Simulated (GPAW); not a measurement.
BeSe (F-43m): ε∞ against the local-field cutoff

The size of the dielectric matrix of BeSe (F-43m) is raised step by step, on the same bands.

It takes space group F-43m (No. 216, cubic). Conventional cell: a = 5.070 Å, b = 5.070 Å, c = 5.070 Å, α = 90.00°, β = 90.00°, γ = 90.00°. Se on site c has 4 Be at 2.20 Å as nearest neighbours. Be on site a is surrounded by 4 Se at 2.20 Å.

Method: GPAW 26.7.0, PBE, RPA, k-mesh 12×12×12, Lorentzian half width 0.15 eV.

Launch of the response step: `OMP_NUM_THREADS=1 python df.py`. The series took 62 s in all, its band step included, on 1 thread of Arm Neoverse V2, with other jobs on the host.

| cutoff (eV) | time of the step (s) | ε∞ |
| --- | --- | --- |
| 40 | 3 | 5.7345 |
| 60 | 4 | 5.6717 |
| 100 | 4 | 5.5620 |
| 150 | 8 | ? |

The number of plane waves grows as cutoff^(3/2); a common extrapolation takes the result as linear in its inverse.

Working, on the rows shown:

| x = cutoff^(−3/2) (eV^−3/2) | y = ε∞ |
| --- | --- |
| 0.00395285 | 5.7345 |
| 0.00215166 | 5.6717 |
| 0.001 | 5.562 |

Means: x̄ = 0.0023682, ȳ = 5.6561. Σ(x − x̄)(y − ȳ) = 0.0002496, Σ(x − x̄)² = 4.430e-06. Slope = 0.0002496 / 4.430e-06 = 56.34; intercept = ȳ − slope · x̄ = 5.5226. The line misses the rows shown by at most 0.028.

Task: What does the fit predict for the withheld row, and how well does it do?

Result: At x = 0.00054433 the line gives y = 5.5533. The run gave 5.5571, so the extrapolation is off by 0.0038, 2 % of the range in the table. The law describes these rows poorly: it misses even the rows shown by over a tenth of the range.

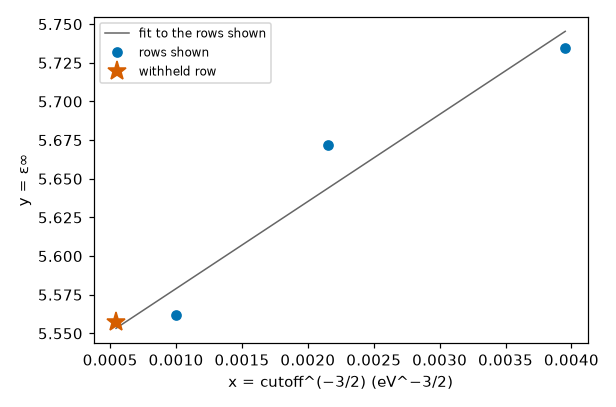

Refitted with all rows, the slope is 55.59 and the intercept 5.525. The line reaches 5.525 at infinite cutoff, 0.6 % from the last run, while the last two runs differ by 0.09 %. ε∞ moves in steps as shells of reciprocal vectors enter, so the limit is good only to about the larger of these. The cell comes from an older database entry, whose edges can be off by a per cent or so. Excitons are left out; PBE gaps are as a rule too small. The values come from a sum over the points of one k-mesh and carry its error, which grows as the direct gap shrinks. Spin-orbit coupling is left out.
